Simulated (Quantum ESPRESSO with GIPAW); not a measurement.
# Al₅C₃N: what parts the ²⁷Al shieldings of Al(3) and Al(1)

Al₅C₃N, hexagonal, space group P6₃/mmc (No. 194). The magnetic shielding tensors come from a GIPAW calculation (PBEsol, Quantum ESPRESSO), after the atoms had been relaxed in the given cell. The method adds up four parts: the currents of the core electrons, of the valence electrons as smooth waves, and two corrections for what these waves miss close to the nucleus, one diamagnetic and one paramagnetic.

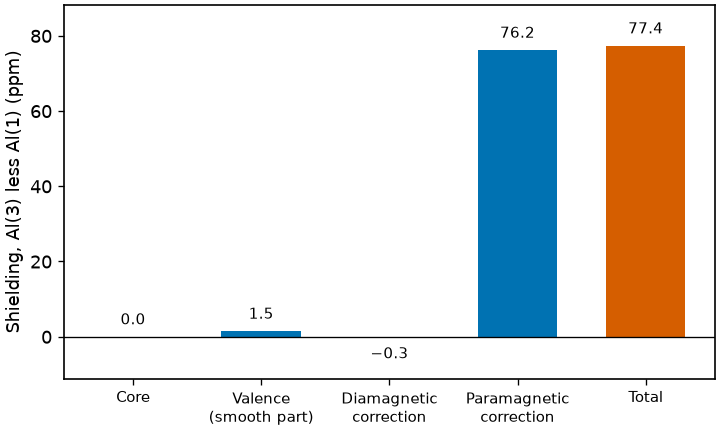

| site | neighbours | core | valence | diamagnetic corr. | paramagnetic corr. | shielding (ppm) |
| --- | --- | --- | --- | --- | --- | --- |
| Al(1) | one N and three C at 1.95 to 2.02 Å | 765.9 | −19.7 | 2.5 | −311.2 | 437.6 |
| Al(2) | four C at 1.94 to 2.18 Å | 765.9 | −18.9 | 2.2 | −291.8 | 457.5 |
| Al(3) | three N and two C at 1.93 to 2.30 Å | 765.9 | −18.2 | 2.2 | −235.0 | 514.9 |

Al(3) is shielded by 77.4 ppm more than Al(1). Most of this, 76.2 ppm, comes from the paramagnetic correction. The core, though it shields strongly, is taken from the free atom and drops out of the difference. The paramagnetic part depends on how easily the field mixes filled with empty states around the atom, which is where neighbours and bonds tell. Whether Al₅C₃N takes this structure at room conditions isn't tested here.

Measured cost of this study's runs, whether or not they are used above (PBEsol, Al5C3N, 18 atoms, k-mesh 10×10×2, cutoff 55 Ry), all on 4 MPI ranks of Arm Neoverse V1, shared host:

| program | run | wall time |
| --- | --- | --- |
| Quantum ESPRESSO | SCF | 2.7 min |
| Quantum ESPRESSO's gipaw.x | NMR shieldings | 30 min |

Each time is that of one step. Some steps read the files of earlier runs, which need not all be listed here.

[This study's Quantum ESPRESSO runs used a patched development version (8.0dev).]
